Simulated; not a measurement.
# Band structures of MoSeS and WSeS

MoSeS and WSeS in single layers of one structure, both calculated with the PBE functional. They differ in one element alone, Mo and W, which stand in one column of the periodic table. Each panel has its zero at its own valence-band top.

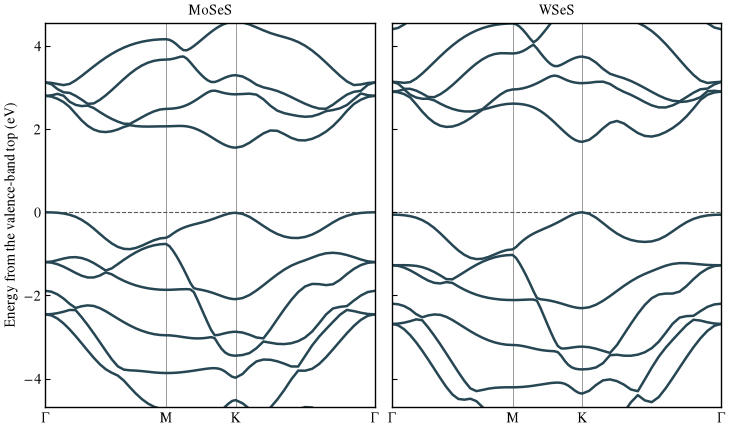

| compound | a (Å) | gap on the path (eV) | kind | valence top | conduction bottom |
| --- | --- | --- | --- | --- | --- |
| MoSeS | 3.25 | 1.55 | indirect | Γ | K |
| WSeS | 3.25 | 1.69 | direct | K | K |

From MoSeS to WSeS the gap rises, from 1.55 to 1.69 eV. MoSeS is indirect and WSeS is direct. Spin–orbit coupling is left out, which matters most for the heaviest of them.

Measured cost of the runs behind these results (SCF and bands, PBE, 3 atoms, k-mesh 9×9×1, cutoff 420 eV), on shared hosts:

| formula | hardware | wall time |
| --- | --- | --- |
| MoSeS | 4 threads of Intel Xeon Platinum 8259CL at 2.50GHz (Skylake/Cascade Lake) | 10 s |
| WSeS | 4 threads of Intel Xeon Platinum 8375C at 2.90GHz (Ice Lake) | 6.5 s |
